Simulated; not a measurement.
# GaH3+ (doublet): wave-function methods side by side at angle H3–Ga1–H4 = 170.9°, aug-cc-pVDZ, part 2 of 2

Gaussian basis; aug-cc-pVDZ, core rule «outside noble gas», up to 14 orbitals frozen. Earlier steps stand in the parts before.

## (11) CASSCF and MRCISD+Q, 5 electrons in 7 orbitals

File in.yaml:

```yaml
crystal:
  periodic: [false, false, false]
  atoms:
    - {symbol: Ga, position_ang: [0.000000, 0.025333, 0.000000]}
    - {symbol: H, position_ang: [0.000000, -2.047258, 0.000000]}
    - {symbol: H, position_ang: [0.000000, 0.147438, -1.527170]}
    - {symbol: H, position_ang: [0.000000, 0.147438, 1.527170]}
basis:
  gaussian: {orbitals: aug-cc-pVDZ}
total_charge: 1
magnetization: {spin_polarized: false, initial_magnetization: 1}
correlation: {method: fic_mrcisd_q, electrons: outside_noble_gas, active_space: {window: {electrons: 5, orbitals: 7}, shells: [{species: Ga, l: s, shell: 4}, {species: Ga, l: p, shell: 4}, {species: H, l: s, shell: 1}]}}
```

Command:

```sh
$ dft run in.yaml --threads 1 --pin off --events-out ev --progress --plain --max-ram 2393MiB
```

Standard output:

```text
Functional definition: HF
  name "HF"
  cite "Fock, Z. Phys. 61, 126 (1930) doi:10.1007/BF01340294"
  parent pbe
  exchange = exact_x
  correlation = 0
1119 factors; integrals over basis functions are off by at most 2.2e-7 eV
mean field evaluation 1: about -52369.7319 eV, gradient 8.5e0 eV
mean field evaluation 2: about -52369.7324 eV, gradient 8.5e0 eV
mean field evaluation 4: about -52370.6723 eV, gradient 5.9e-1 eV
mean field evaluation 8: about -52370.6743 eV, gradient 1.4e-4 eV
mean field -52370.67427656 eV, -1924.5867815457 hartree, gradient 4.7e-7 eV, S^2 0.750000; 0 other end points of the search recorded, 0 dependent functions left out
reference -52370.67427656 eV, -1924.5867815457 hartree; 17, 16 occupied and 46, 47 virtual orbitals, 1119 factors
state -52371.74248216 eV, -1924.6260373772 hartree
contracted CI cycle   1: correlation 0.00000000 eV, 0.0000000000 hartree, residual 7.19e0 eV
contracted CI cycle   2: correlation -0.87608951 eV, -0.0321956957 hartree, residual 1.46e0 eV
contracted CI cycle   3: correlation -0.91194975 eV, -0.0335135351 hartree, residual 3.63e-1 eV
contracted CI cycle   4: correlation -0.91379267 eV, -0.0335812612 hartree, residual 8.35e-2 eV
contracted CI cycle   5: correlation -0.91388528 eV, -0.0335846647 hartree, residual 1.90e-2 eV
contracted CI cycle   6: correlation -0.91389050 eV, -0.0335848564 hartree, residual 4.19e-3 eV
contracted CI cycle   7: correlation -0.91389074 eV, -0.0335848652 hartree, residual 9.81e-4 eV
state -52371.74248216 eV, -1924.6260373772 hartree; corrected -52372.67499766 eV, -1924.6603066898 hartree
Total energy: -52372.67499766 eV, -1924.6603066898 hartree
Checks for a lower state left out: starts, orbital_swaps
```

Wall time 11 s (1 thread of Intel Xeon at 2.50GHz, shared host).

From the report: 196 determinants; active occupations 1.97, 1.96, 1.00, 0.04, 0.01, 0.01, 0.01.

## (12) CASSCF and NEVPT2, 5 electrons in 7 orbitals

File in.yaml:

```yaml
crystal:
  periodic: [false, false, false]
  atoms:
    - {symbol: Ga, position_ang: [0.000000, 0.025333, 0.000000]}
    - {symbol: H, position_ang: [0.000000, -2.047258, 0.000000]}
    - {symbol: H, position_ang: [0.000000, 0.147438, -1.527170]}
    - {symbol: H, position_ang: [0.000000, 0.147438, 1.527170]}
basis:
  gaussian: {orbitals: aug-cc-pVDZ}
total_charge: 1
magnetization: {spin_polarized: false, initial_magnetization: 1}
correlation: {method: sc_nevpt2, electrons: outside_noble_gas, active_space: {window: {electrons: 5, orbitals: 7}, shells: [{species: Ga, l: s, shell: 4}, {species: Ga, l: p, shell: 4}, {species: H, l: s, shell: 1}]}}
```

Same command.

Standard output:

```text
Functional definition: HF
  name "HF"
  cite "Fock, Z. Phys. 61, 126 (1930) doi:10.1007/BF01340294"
  parent pbe
  exchange = exact_x
  correlation = 0
1119 factors; integrals over basis functions are off by at most 2.2e-7 eV
mean field evaluation 1: about -52369.7319 eV, gradient 8.5e0 eV
mean field evaluation 2: about -52369.7324 eV, gradient 8.5e0 eV
mean field evaluation 4: about -52370.6723 eV, gradient 5.9e-1 eV
mean field evaluation 8: about -52370.6743 eV, gradient 1.4e-4 eV
mean field -52370.67427656 eV, -1924.5867815457 hartree, gradient 4.7e-7 eV, S^2 0.750000; 0 other end points of the search recorded, 0 dependent functions left out
reference -52370.67427656 eV, -1924.5867815457 hartree; 17, 16 occupied and 46, 47 virtual orbitals, 1119 factors
state -52371.74248216 eV, -1924.6260373772 hartree
state -52371.74248216 eV, -1924.6260373772 hartree; corrected -52372.41560877 eV, -1924.6507743240 hartree
Total energy: -52372.41560877 eV, -1924.6507743240 hartree
Checks for a lower state left out: starts, orbital_swaps
```

Wall time 9 s (1 thread of Intel Xeon at 2.50GHz, shared host).

From the report: 196 determinants; active occupations 1.97, 1.96, 1.00, 0.04, 0.01, 0.01, 0.01.

## (13) Full CI

Edit in.yaml of step 12 so:

```diff
@@ -11,2 +11,2 @@
 magnetization: {spin_polarized: false, initial_magnetization: 1}
-correlation: {method: sc_nevpt2, electrons: outside_noble_gas, active_space: {window: {electrons: 5, orbitals: 7}, shells: [{species: Ga, l: s, shell: 4}, {species: Ga, l: p, shell: 4}, {species: H, l: s, shell: 1}]}}
+correlation: {method: fci, electrons: outside_noble_gas}
```

The command is unchanged.

Standard output:

```text
Functional definition: HF
  name "HF"
  cite "Fock, Z. Phys. 61, 126 (1930) doi:10.1007/BF01340294"
  parent pbe
  exchange = exact_x
  correlation = 0
1119 factors; integrals over basis functions are off by at most 2.2e-7 eV
mean field evaluation 1: about -52369.7319 eV, gradient 8.5e0 eV
mean field evaluation 2: about -52369.7324 eV, gradient 8.5e0 eV
mean field evaluation 4: about -52370.6723 eV, gradient 5.9e-1 eV
mean field evaluation 8: about -52370.6743 eV, gradient 1.4e-4 eV
mean field -52370.67427656 eV, -1924.5867815457 hartree, gradient 4.7e-7 eV, S^2 0.750000; 0 other end points of the search recorded, 0 dependent functions left out
mean field evaluation 16: about -52370.6901 eV, gradient 1.9e-1 eV
14 core orbitals not correlated: weight in the atoms' cores, before any rotation towards them, 0.997 or more for the frozen orbitals, at most 0.001 for the correlated occupied ones
reference -52370.67427656 eV, -1924.5867815457 hartree; 3, 2 occupied and 46, 47 virtual orbitals, 1119 factors
state -52372.66578269 eV, -1924.6599680460 hartree
Total energy: -52372.66578269 eV, -1924.6599680460 hartree
```

Wall time 1.8 min (1 thread of Intel Xeon at 2.50GHz, shared host); peak memory 0.71 GiB.

From the report: 5,506,096 determinants, symmetry A1.

## (14) How many determinants matter

Natural occupations of the FCI state about the gap (report; correlated orbitals 1 to 10): 1.955, 1.941, 0.999, 0.038, 0.012, 0.012, 0.012, 0.007, 0.007, 0.005. The count of effectively unpaired electrons, Σ n²(2 − n)², is 1.03; a single determinant of this spin has 1.

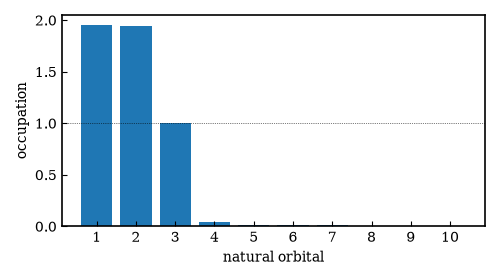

Natural occupations of the FCI state.

## (15) All levels against the top one

The yardstick is full CI for this spin, exact in this basis with these frozen cores. Rows without a time come out of other runs: HF, MP2 and CCSD of CCSD(T), CCSDT of CCSDT(Q), CASSCF and MRCISD of the multireference runs. The times of RCCSD(T), UCCSD(T) include forces.

Differences are taken before rounding.

```csv
method,energy from the lowest RHF (kcal/mol),from FCI (kcal/mol),time
RHF,0.00,+45.93,
UHF,-0.39,+45.54,
RMP2,-33.65,+12.27,
UMP2,-33.79,+12.14,
RCCSD,-45.13,+0.80,
UCCSD,-45.15,+0.78,
RCCSD(T),-45.68,+0.25,13 s
UCCSD(T),-45.70,+0.23,12 s
BCCD(T),-45.69,+0.23,8 s
RCCSDT,-45.91,+0.02,
UCCSDT,-45.93,0.00,
RCCSDT(Q),-45.93,0.00,43 s
UCCSDT(Q),-45.94,-0.01,38 s
CASSCF pair,-9.80,+36.13,
NEVPT2 pair,-34.30,+11.63,9.5 s
MRCISD pair,-44.91,+1.02,
MRCISD+Q pair,-46.37,-0.44,11 s
CASSCF valence,-24.64,+21.29,
NEVPT2 valence,-40.16,+5.77,9 s
MRCISD valence,-45.71,+0.22,
MRCISD+Q valence,-46.14,-0.21,11 s
FCI,-45.93,0,1.8 min
```

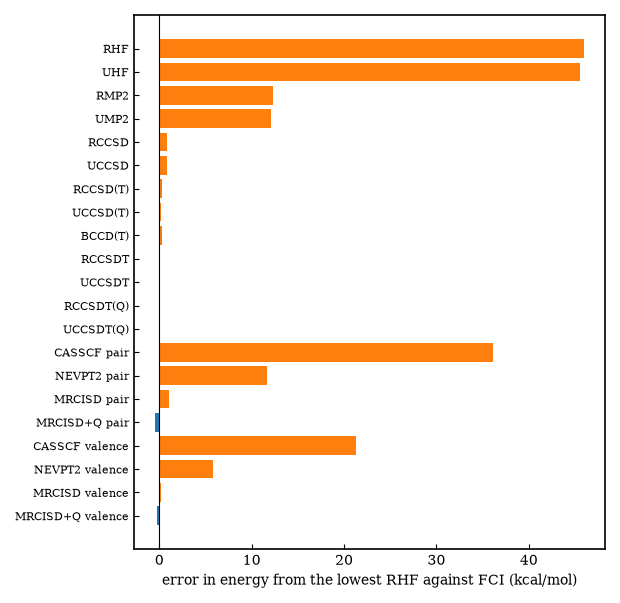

Error of each method against FCI.

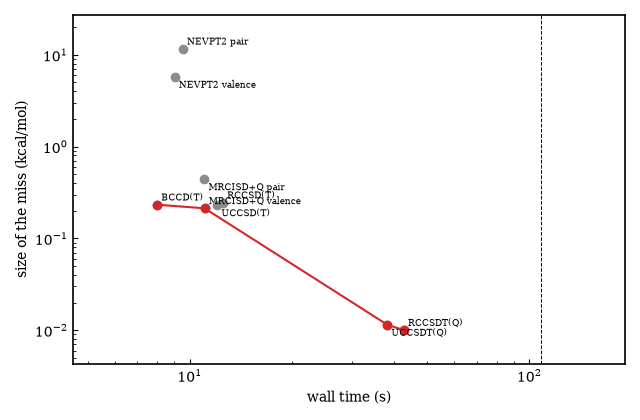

Miss against cost. Red marks the levels that no quicker level drawn beats (of those quicker than the yardstick), and the dashed line is the time of FCI. Misses under 0.01 kcal/mol are drawn at that value. Times are from a shared host.

Not comparable, so not listed: CISD (they don't share determinant, frozen orbitals or solution with the rows shown, or repeat one).

## (16) What came out

What follows sums up all 2 parts.

```
                         quantity                                                                                                                             value
         FCI below the RHF energy                                                                                                                        -1.9916 eV
                    RMP2 from FCI                                                                                                                   +12.27 kcal/mol
                    UMP2 from FCI                                                                                                                   +12.14 kcal/mol
                   RCCSD from FCI                                                                                                                    +0.80 kcal/mol
                RCCSD(T) from FCI                                                                                                                    +0.25 kcal/mol
                UCCSD(T) from FCI                                                                                                                    +0.23 kcal/mol
               RCCSDT(Q) from FCI                                                                                                                     0.00 kcal/mol
               UCCSDT(Q) from FCI                                                                                                                    -0.01 kcal/mol
             NEVPT2 pair from FCI                                                                                                                   +11.63 kcal/mol
           MRCISD+Q pair from FCI                                                                                                                    -0.44 kcal/mol
          NEVPT2 valence from FCI                                                                                                                    +5.77 kcal/mol
levels within 1 kcal/mol (43 meV)  RCCSD, UCCSD, RCCSD(T), UCCSD(T), BCCD(T), RCCSDT, UCCSDT, RCCSDT(Q), UCCSDT(Q), MRCISD+Q pair, MRCISD valence, MRCISD+Q valence
                    T1 diagnostic                                                                                                                             0.019
   effectively unpaired electrons                                                                                                                              1.03
```

In words: RCCSD(T) lands +0.25 kcal/mol from the yardstick (0.5 % of the correlation energy). MRCISD+Q pair, MRCISD+Q valence fall below full CI: the +Q correction isn't variational, and the cores differ from full CI's. One determinant dominates. Of the multireference levels listed MRCISD+Q valence comes nearest in total energy (-0.21 kcal/mol), which doesn't show that its space is the better one. These misses are within one basis, not against nature; the frozen cores of restricted and unrestricted runs differ, which can shift their rows.

For cost: RCCSDT(Q) gets within 0.00 kcal/mol in 43 s, where FCI took 1.8 min; the quickest level in the cost chart, BCCD(T), takes 8 s and misses by 0.23 kcal/mol.
